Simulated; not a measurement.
Ti: single-point calculation (part 1 of 2)

Ti (slab, 16 atoms in the cell), computed with DFT PBE, scalar-relativistic, plane waves, PAW, spin-polarised.

The structure derives from an entry of the Crystallography Open Database. It belongs to a series of runs on one base structure; here: the slab alone at its places under the adsorbate. Figures and captions count atoms from 1; the log counts them from 0 in places.

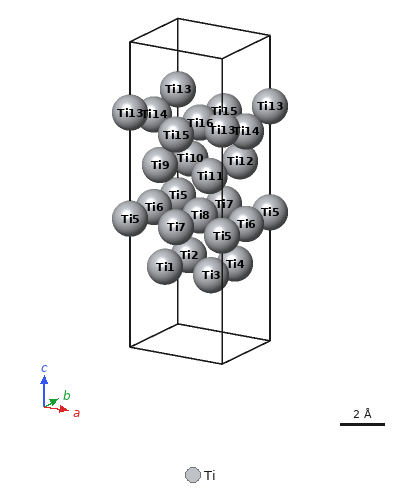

*The input geometry (spheres-only view of the cell of the calculation, with the vacuum cut short, seen slightly off an axis; atoms are numbered from 1 in the order of the input). An atom can appear more than once, as a periodic image.*

Input:
```yaml
crystal:
  lattice:
    - [5.68459076, 0.0, 0.0]
    - [-1.89486358, 5.35948356, 0.0]
    - [0.0, 0.0, 26.9621733147]
  atoms:
    - { symbol: Ti, position: [0.2499999999, 0.2500000001, 0.3152564855], spin: -0.85 }
    - { symbol: Ti, position: [0.25, 0.7500000005, 0.3152564855], spin: -0.9 }
    - { symbol: Ti, position: [0.7499999995, 0.25, 0.3152564855], spin: -0.9 }
    - { symbol: Ti, position: [0.7499999996, 0.7500000004, 0.3152564855], spin: -0.85 }
    - { symbol: Ti, position: [0.0, 0.0, 0.4013298333], spin: 0.32 }
    - { symbol: Ti, position: [1.0e-10, 0.5000000004, 0.4013298333], spin: 0.15 }
    - { symbol: Ti, position: [0.4999999996, -1.0e-10, 0.4013298333], spin: 0.15 }
    - { symbol: Ti, position: [0.4999999997, 0.5000000003, 0.4013298333] }
    - { symbol: Ti, position: [0.2138305625, 0.2138305627, 0.4920949259] }
    - { symbol: Ti, position: [0.2824586524, 0.7175413481, 0.4849618507] }
    - { symbol: Ti, position: [0.7175413471, 0.2824586525, 0.4849618507] }
    - { symbol: Ti, position: [0.786169437, 0.7861694378, 0.4920949259] }
    - { symbol: Ti, position: [0.0, 0.0, 0.5852299116], spin: 0.61 }
    - { symbol: Ti, position: [1.0e-10, 0.5000000004, 0.5617874753], spin: 0.22 }
    - { symbol: Ti, position: [0.4999999996, -1.0e-10, 0.5617874753], spin: 0.22 }
    - { symbol: Ti, position: [0.4999999997, 0.5000000003, 0.562532087] }
basis:
  ecutwfc: 420.0
  fft_grid_basis: typed
kpoints:
  mp_grid: { grid: [5, 5, 1] }
hamiltonian:
  xc: pbe
  pseudopotentials: { kind: paw }
scf:
  occupations: { method: gaussian, width: 0.1 }
output:
  forces: true
  eigenvalues: true
  populations: true
  write_density: true
  volumetric_format: npy
efield:
  axis: 3
  dipole_correction: true
  ramp_width: 0.04
magnetization:
  spin_polarized: true
```

Launched with:
```bash
dft run input.yaml --threads 4 --pin off --max-ram 8847MiB --backend cpu --events-out ev --progress --plain --runs-dir out
```

The program's output:
```
Engine: dft, x86_64-unknown-linux-gnu
Pseudopotentials: kind: paw
Pseudopotential: Ti, paw, valence charge 12, recommended cutoff 420 eV (normal), Ti.paw
Functional definition: PBE
  parameter kappa = 0.804
  parameter beta = 0.06672455060314922
  exchange = pbe_x(kappa = kappa, mu = beta*pi^2/3)
  correlation = pbe_c(beta = beta)
Crystal: 16 atoms, lattice volume = 821.442 Å³
Basis set: ecut = 420 eV, 16071 PW (Γ), exchange–correlation on 80×80×384 points (8 copies of the dense FFT grid, shifted against one another)
Bands: 119, of which v1, the nominal top of the filled ones, is band 96 counted from 1 (95 counted from 0)
Symmetry: 4 space group operations
k-points: 9 of 25
Non-local potential: Ti, projectors of the file, l = 0: 3, l = 1: 2, l = 2: 3, l = 3: 1
PAW form: soft (Blöchl's): semilocal exchange-correlation on the pseudo side does not see the compensation charge
PAW one-centre angular grid: Ti, 590 points (default); XC on 64 Gauss nodes
Initial density: superposition of atomic densities (neutral atoms: chi_scale 0, normalization atom)
Starting moments: Σ|m| = 5.17 μB on 10 of 16 sites
Initial wavefunctions: pseudopotential atomic-orbital guess
Functional: x = pbe(κ = 0.804, μ = 0.2195149727645171), c = pbe(β = 0.06672455060314922)
SCF iter   1: F=—  HF=-40001.912916 eV  |F-HF|=—  |Δ(HF+E_count)|=         —  Δρ=3.03e-2 (↑2.36e-2 ↓3.03e-2)  dr2=2.30e2  dr2_m=9.02e-1  M=-0.009 μB ∫|m|=2.176 μB  β_m=0.30  ethr=3.10e-3  p=0.000 e·Å  D=7.89e-7 V/Å  ΔV_dip=-0.00 eV  dr2_dipole=3.29e0  V_vac-E_F(+/−)=8.13/8.13 eV  ⟨swp⟩=9.9  Hψ=10830  notcnv=0
Mixer restart at iter 1: flushing history
efield: sawtooth ramp at fractional position 0.9302 (placed from the atoms, in the widest stretch of the axis that holds none; the zero of the levels goes with the place), width 0.0400; the density the first Hamiltonian is built on has a dipole p = 0.000 e·Å; the dipole correction subtracts the counter field D = 7.89e-7 V/Å, which shifts the + side's vacuum level by -0.00 eV against the − side's; the planar-averaged density in the ramp window peaks in size at 1.6e-6 e/Å³
preconditioner: auto → LDOS  [metal: Δε(μ)=0.002 eV  Ē_g=2.801 eV  σ=0.100 eV  W_gap=0.01  n_scr=126 (ndim 8)  ℏωp=10.4 eV  f_vac=0.575  D(μ)=29.86/eV (n_scr^D=246)]
spin=Collinear: LDOS preconditioning applied to the charge; magnetization (m = ρ↑ − ρ↓) channel mixes plain (no charge-response kernel on spin).
SCF iter   2: F=—  HF=-39990.328948 eV  |F-HF|=—  |Δ(HF+E_count)|=    1.16e1  Δρ=1.86e-2 (↑1.48e-2 ↓1.86e-2)  dr2=8.19e1  dr2_m=3.90e-1  M=-0.081 μB ∫|m|=2.391 μB  β_m=0.49  ethr=3.10e-3  p=-0.048 e·Å  D=-1.05e-2 V/Å  ΔV_dip=0.28 eV  dr2_dipole=1.16e0  V_vac-E_F(+/−)=6.07/5.79 eV  ⟨swp⟩=4.6  Hψ=4104  notcnv=0  defer=175
density mixer auto → msr1: a metal under ldos (density of states about μ 3.53 of a free-electron gas's, 126 screened modes)
SCF iter   3: F=—  HF=-39987.346285 eV  |F-HF|=—  |Δ(HF+E_count)|=    2.98e0  Δρ=8.23e-3 (↑8.22e-3 ↓8.23e-3)  dr2=2.69e1  dr2_m=6.08e-2  M=0.404 μB ∫|m|=2.992 μB  β_m=0.52  ethr=3.10e-3  p=-0.066 e·Å  D=-1.45e-2 V/Å  ΔV_dip=0.39 eV  dr2_dipole=1.93e0  V_vac-E_F(+/−)=3.02/2.63 eV  ⟨swp⟩=5.6  Hψ=4702  notcnv=0  defer=175
SCF iter   4: F=—  HF=-39986.235134 eV  |F-HF|=—  |Δ(HF+E_count)|=    1.11e0  Δρ=3.72e-3 (↑3.72e-3 ↓3.68e-3)  dr2=1.05e0  dr2_m=3.62e-2  M=-0.278 μB ∫|m|=3.619 μB  β_m=0.65  ethr=3.10e-3  p=0.027 e·Å  D=6.01e-3 V/Å  ΔV_dip=-0.16 eV  dr2_dipole=8.92e-2  V_vac-E_F(+/−)=3.87/4.03 eV  ⟨swp⟩=3.8  Hψ=3292  notcnv=0  defer=150
SCF iter   5: F=—  HF=-39986.343332 eV  |F-HF|=—  |Δ(HF+E_count)|=   1.08e-1  Δρ=2.97e-3 (↑2.97e-3 ↓2.47e-3)  dr2=3.46e-1  dr2_m=4.51e-2  M=-1.005 μB ∫|m|=4.705 μB  β_m=0.82  ethr=5.47e-4  p=0.071 e·Å  D=1.55e-2 V/Å  ΔV_dip=-0.42 eV  dr2_dipole=7.11e-2  V_vac-E_F(+/−)=4.05/4.47 eV  ⟨swp⟩=3.4  Hψ=2943  notcnv=0  defer=152
SCF iter   6: F=—  HF=-39986.422406 eV  |F-HF|=—  |Δ(HF+E_count)|=   7.91e-2  Δρ=2.78e-3 (↑2.78e-3 ↓2.78e-3)  dr2=1.67e-1  dr2_m=3.88e-2  M=-1.598 μB ∫|m|=5.794 μB  β_m=0.83  ethr=1.80e-4  p=0.056 e·Å  D=1.24e-2 V/Å  ΔV_dip=-0.34 eV  dr2_dipole=6.79e-4  V_vac-E_F(+/−)=4.08/4.41 eV  ⟨swp⟩=2.8  Hψ=3041  notcnv=0  defer=150
SCF iter   7: F=—  HF=-39986.453729 eV  |F-HF|=—  |Δ(HF+E_count)|=   3.13e-2  Δρ=1.21e-3 (↑1.21e-3 ↓1.20e-3)  dr2=4.82e-2  dr2_m=5.14e-3  M=-2.193 μB ∫|m|=7.070 μB  β_m=0.77  ethr=8.72e-5  p=0.049 e·Å  D=1.09e-2 V/Å  ΔV_dip=-0.29 eV  dr2_dipole=7.21e-8  V_vac-E_F(+/−)=4.03/4.32 eV  ⟨swp⟩=3.6  Hψ=4670  notcnv=0  defer=156
SCF iter   8: F=—  HF=-39986.458570 eV  |F-HF|=—  |Δ(HF+E_count)|=   4.84e-3  Δρ=5.68e-4 (↑5.68e-4 ↓4.98e-4)  dr2=5.74e-3  dr2_m=1.42e-3  M=-2.329 μB ∫|m|=7.555 μB  β_m=0.85  ethr=2.51e-5  p=0.034 e·Å  D=7.49e-3 V/Å  ΔV_dip=-0.20 eV  dr2_dipole=7.42e-4  V_vac-E_F(+/−)=4.01/4.21 eV  ⟨swp⟩=3.2  Hψ=3448  notcnv=0  defer=153
SCF iter   9: F=—  HF=-39986.460422 eV  |F-HF|=—  |Δ(HF+E_count)|=   1.85e-3  Δρ=4.70e-4 (↑4.24e-4 ↓4.70e-4)  dr2=3.26e-3  dr2_m=9.86e-4  M=-2.266 μB ∫|m|=7.634 μB  β_m=0.85  ethr=2.99e-6  p=0.030 e·Å  D=6.59e-3 V/Å  ΔV_dip=-0.18 eV  dr2_dipole=6.38e-5  V_vac-E_F(+/−)=3.99/4.17 eV  ⟨swp⟩=3.4  Hψ=4301  notcnv=0  defer=153
SCF iter  10: F=—  HF=-39986.461836 eV  |F-HF|=—  |Δ(HF+E_count)|=   1.41e-3  Δρ=3.27e-4 (↑2.60e-4 ↓3.27e-4)  dr2=1.59e-3  dr2_m=4.32e-4  M=-2.220 μB ∫|m|=7.831 μB  β_m=0.87  ethr=1.70e-6  p=0.028 e·Å  D=6.27e-3 V/Å  ΔV_dip=-0.17 eV  dr2_dipole=9.12e-6  V_vac-E_F(+/−)=3.98/4.14 eV  ⟨swp⟩=3.0  Hψ=3889  notcnv=0  defer=153
SCF iter  11: F=—  HF=-39986.462694 eV  |F-HF|=—  |Δ(HF+E_count)|=   8.58e-4  Δρ=2.01e-4 (↑2.01e-4 ↓2.01e-4)  dr2=4.56e-4  dr2_m=2.16e-4  M=-2.156 μB ∫|m|=8.015 μB  β_m=0.88  ethr=8.27e-7  p=0.030 e·Å  D=6.70e-3 V/Å  ΔV_dip=-0.18 eV  dr2_dipole=5.45e-7  V_vac-E_F(+/−)=3.98/4.16 eV  ⟨swp⟩=3.0  Hψ=3861  notcnv=0  defer=153
SCF iter  12: F=—  HF=-39986.462989 eV  |F-HF|=—  |Δ(HF+E_count)|=   2.95e-4  Δρ=1.50e-4 (↑1.49e-4 ↓1.50e-4)  dr2=2.53e-4  dr2_m=1.36e-4  M=-2.083 μB ∫|m|=8.147 μB  β_m=0.92  ethr=2.37e-7  p=0.032 e·Å  D=6.99e-3 V/Å  ΔV_dip=-0.19 eV  dr2_dipole=2.58e-6  V_vac-E_F(+/−)=3.97/4.16 eV  ⟨swp⟩=3.1  Hψ=4182  notcnv=0  defer=153
SCF iter  13: F=—  HF=-39986.463140 eV  |F-HF|=—  |Δ(HF+E_count)|=   1.51e-4  Δρ=1.07e-4 (↑1.07e-4 ↓9.60e-5)  dr2=7.89e-5  dr2_m=7.39e-5  M=-2.024 μB ∫|m|=8.208 μB  β_m=0.96  ethr=1.32e-7  p=0.032 e·Å  D=7.00e-3 V/Å  ΔV_dip=-0.19 eV  dr2_dipole=2.10e-5  V_vac-E_F(+/−)=3.97/4.16 eV  ⟨swp⟩=3.2  Hψ=3913  notcnv=0  defer=153
SCF iter  14: F=—  HF=-39986.463261 eV  |F-HF|=—  |Δ(HF+E_count)|=   1.21e-4  Δρ=7.21e-5 (↑6.23e-5 ↓7.21e-5)  dr2=5.10e-5  dr2_m=2.59e-5  M=-1.970 μB ∫|m|=8.239 μB  β_m=0.98  ethr=4.11e-8  p=0.032 e·Å  D=7.08e-3 V/Å  ΔV_dip=-0.19 eV  dr2_dipole=1.93e-6  V_vac-E_F(+/−)=3.97/4.16 eV  ⟨swp⟩=3.3  Hψ=4154  notcnv=0  defer=153
SCF iter  15: F=—  HF=-39986.463308 eV  |F-HF|=—  |Δ(HF+E_count)|=   4.71e-5  Δρ=5.24e-5 (↑5.24e-5 ↓4.33e-5)  dr2=4.28e-5  dr2_m=1.11e-5  M=-1.946 μB ∫|m|=8.256 μB  β_m=0.93  ethr=2.66e-8  p=0.033 e·Å  D=7.20e-3 V/Å  ΔV_dip=-0.19 eV  dr2_dipole=2.10e-7  V_vac-E_F(+/−)=3.97/4.16 eV  ⟨swp⟩=3.2  Hψ=4078  notcnv=0  defer=153
SCF iter  16: F=—  HF=-39986.463320 eV  |F-HF|=—  |Δ(HF+E_count)|=   1.18e-5  Δρ=3.37e-5 (↑2.84e-5 ↓3.37e-5)  dr2=3.78e-6  dr2_m=6.64e-6  M=-1.933 μB ∫|m|=8.269 μB  β_m=0.97  ethr=2.23e-8  p=0.033 e·Å  D=7.21e-3 V/Å  ΔV_dip=-0.19 eV  dr2_dipole=1.28e-7  V_vac-E_F(+/−)=3.97/4.16 eV  ⟨swp⟩=2.5  Hψ=3731  notcnv=0  defer=153
SCF iter  17: F=—  HF=-39986.463331 eV  |F-HF|=—  |Δ(HF+E_count)|=   1.18e-5  Δρ=2.48e-5 (↑2.48e-5 ↓2.09e-5)  dr2=3.95e-6  dr2_m=3.31e-6  M=-1.934 μB ∫|m|=8.274 μB  β_m=0.98  ethr=1.97e-9  p=0.033 e·Å  D=7.20e-3 V/Å  ΔV_dip=-0.19 eV  dr2_dipole=7.12e-9  V_vac-E_F(+/−)=3.97/4.16 eV  ⟨swp⟩=3.9  Hψ=4721  notcnv=0  defer=153
SCF iter  18: F=—  HF=-39986.463341 eV  |F-HF|=—  |Δ(HF+E_count)|=   9.59e-6  Δρ=1.32e-5 (↑1.32e-5 ↓1.24e-5)  dr2=3.10e-6  dr2_m=7.93e-7  M=-1.931 μB ∫|m|=8.280 μB  β_m=0.98  ethr=1.97e-9  p=0.033 e·Å  D=7.20e-3 V/Å  ΔV_dip=-0.19 eV  dr2_dipole=2.72e-8  V_vac-E_F(+/−)=3.97/4.16 eV  ⟨swp⟩=4.1  Hψ=4601  notcnv=0  defer=153
SCF iter  19: F=—  HF=-39986.463344 eV  |F-HF|=—  |Δ(HF+E_count)|=   2.71e-6  Δρ=8.28e-6 (↑8.28e-6 ↓6.69e-6)  dr2=1.31e-6  dr2_m=2.60e-7  M=-1.929 μB ∫|m|=8.288 μB  β_m=0.99  ethr=1.62e-9  p=0.033 e·Å  D=7.21e-3 V/Å  ΔV_dip=-0.19 eV  dr2_dipole=7.67e-8  V_vac-E_F(+/−)=3.97/4.16 eV  ⟨swp⟩=3.4  Hψ=4226  notcnv=0  defer=153
SCF iter  20: F=—  HF=-39986.463344 eV  |F-HF|=—  |Δ(HF+E_count)|=   6.52e-7  Δρ=5.20e-6 (↑4.24e-6 ↓5.20e-6)  dr2=3.47e-7  dr2_m=1.15e-7  M=-1.930 μB ∫|m|=8.289 μB  β_m=0.99  ethr=6.81e-10  p=0.033 e·Å  D=7.20e-3 V/Å  ΔV_dip=-0.19 eV  dr2_dipole=5.41e-14  V_vac-E_F(+/−)=3.97/4.16 eV  ⟨swp⟩=4.0  Hψ=4747  notcnv=0  defer=153
SCF iter  21: F=—  HF=-39986.463345 eV  |F-HF|=—  |Δ(HF+E_count)|=   4.58e-7  Δρ=2.32e-6 (↑1.82e-6 ↓2.32e-6)  dr2=1.36e-7  dr2_m=1.90e-8  M=-1.929 μB ∫|m|=8.291 μB  β_m=0.95  ethr=1.81e-10  p=0.033 e·Å  D=7.21e-3 V/Å  ΔV_dip=-0.19 eV  dr2_dipole=3.38e-8  V_vac-E_F(+/−)=3.97/4.16 eV  ⟨swp⟩=3.3  Hψ=4121  notcnv=0  defer=153
SCF iter  22: F=—  HF=-39986.463345 eV  |F-HF|=—  |Δ(HF+E_count)|=   5.11e-8  Δρ=1.43e-6 (↑1.30e-6 ↓1.43e-6)  dr2=2.23e-8  dr2_m=1.04e-8  M=-1.929 μB ∫|m|=8.291 μB  β_m=0.98  ethr=7.09e-11  p=0.033 e·Å  D=7.21e-3 V/Å  ΔV_dip=-0.19 eV  dr2_dipole=4.10e-10  V_vac-E_F(+/−)=3.97/4.16 eV  ⟨swp⟩=3.1  Hψ=3564  notcnv=0  defer=153
iter 23 met the thresholds in force, and the SCF goes on: an eigenvalue changes by 1.44 meV, over its tolerance of 0.50 meV (output.eigenvalues, Limitations)
SCF iter  23: F=-39986.463345 eV  HF=-39986.463345 eV  |F-HF|=5.41e-8  |Δ(HF+E_count)|=   2.16e-8  Δρ=1.31e-6 (↑1.31e-6 ↓9.88e-7)  dr2=6.58e-8  dr2_m=3.56e-9  M=-1.928 μB ∫|m|=8.292 μB  β_m=0.87  ethr=1.16e-11  p=0.033 e·Å  D=7.21e-3 V/Å  ΔV_dip=-0.19 eV  dr2_dipole=6.25e-9  V_vac-E_F(+/−)=3.97/4.16 eV  ⟨swp⟩=20.1  Hψ=11724  notcnv=0
SCF iter  24: F=-39986.463345 eV  HF=-39986.463345 eV  |F-HF|=1.48e-9  |Δ(HF+E_count)|=   1.07e-8  Δρ=4.04e-7 (↑4.04e-7 ↓4.02e-7)  dr2=1.09e-9  dr2_m=1.11e-9  M=-1.928 μB ∫|m|=8.292 μB  ethr=1.16e-11  p=0.033 e·Å  D=7.22e-3 V/Å  ΔV_dip=-0.19 eV  dr2_dipole=1.48e-10  V_vac-E_F(+/−)=3.97/4.16 eV  ⟨swp⟩=1.8  Hψ=6215  notcnv=0
SCF 1 converged in 24 iterations: F = -39986.463345 eV  dr2 = 1.09e-9
  greatest PAW one-centre occupation: 0.999 electrons in one spin orbital (limit 2), on the Ti atom at site 7 (counted from 0), in its partial waves of l = 0
```

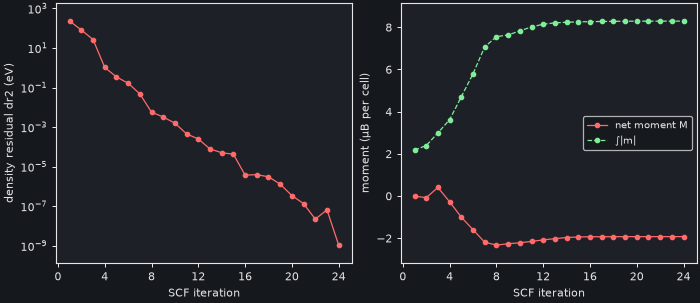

*Convergence of the self-consistent field: density residual dr2 and magnetic moment against the SCF iteration.*

The residual comes down, with one marked jump up, by a factor of about 3, at step 23. The net moment goes from 0.0 to −1.9 μB per cell.

```
SCF converged after 24 iterations
an eigenvalue changed by more than its tolerance at an iteration that met the thresholds in force, so the SCF went on 1 time: the last check found none over its tolerance
Magnetization: -1.9281 μB (95.0360 up, 96.9640 down)
Absolute magnetization: 8.3419 μB (∫|ρ↑−ρ↓|, with the PAW one-centre terms)
Spin contamination: 3.0139 ħ² per cell (⟨S²⟩ above its minimum at these occupations)
```

Run time: the PBE single point behind this (16 atoms in its input) took 1.9 min of wall time on 4 threads of Intel Xeon Platinum 8488C (Sapphire Rapids), with a peak memory of 2.9 GiB. The host was shared, so the time is rough. The program was a development build.
